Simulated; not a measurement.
# Spin waves in VO

VO (space group R3̄m, No. 166), with a = 3.197 Å and c = 7.181 Å. Magnons computed with PBEsol with a Hubbard term (U − J = 3.2 eV on V, a chosen value on which the result depends), from exchange couplings between the atomic moments.

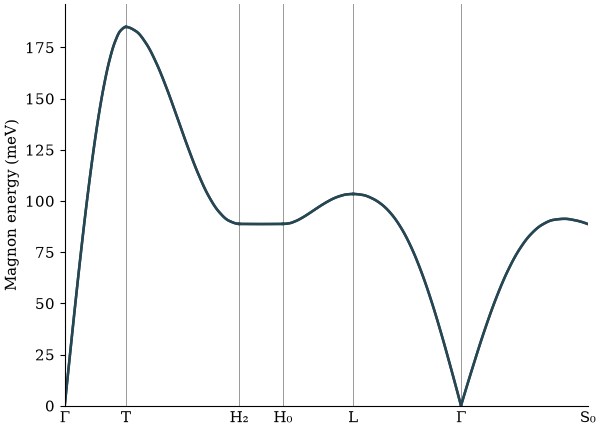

The order computed is antiferromagnetic, with moments of 2.24 μB on V. Of the magnetic orders that were compared for this material it has the lowest energy; the real crystal may still order differently. Two branches, one for each magnetic atom of the cell and coinciding, reach up to 185.0 meV, at T. From Γ towards T the energy starts out roughly in proportion to the wavevector, as it should in an antiferromagnet. The path runs in the Brillouin zone of the magnetic cell, which is smaller than that of the crystal. Spin–orbit coupling, which would open a small gap at Γ, is left out.

The structure is taken as given: this run doesn't tell whether it is the form that the compound takes at room conditions.

Measured cost: 5.9 min on 4 threads of Arm Neoverse V1, shared host (SCF, exchange couplings and bands, from a saved state, PBEsol+U, spin-polarised, VO, 4 atoms, k-mesh 10×10×10, cutoff 420 eV). The earlier runs whose files it reads are not counted.
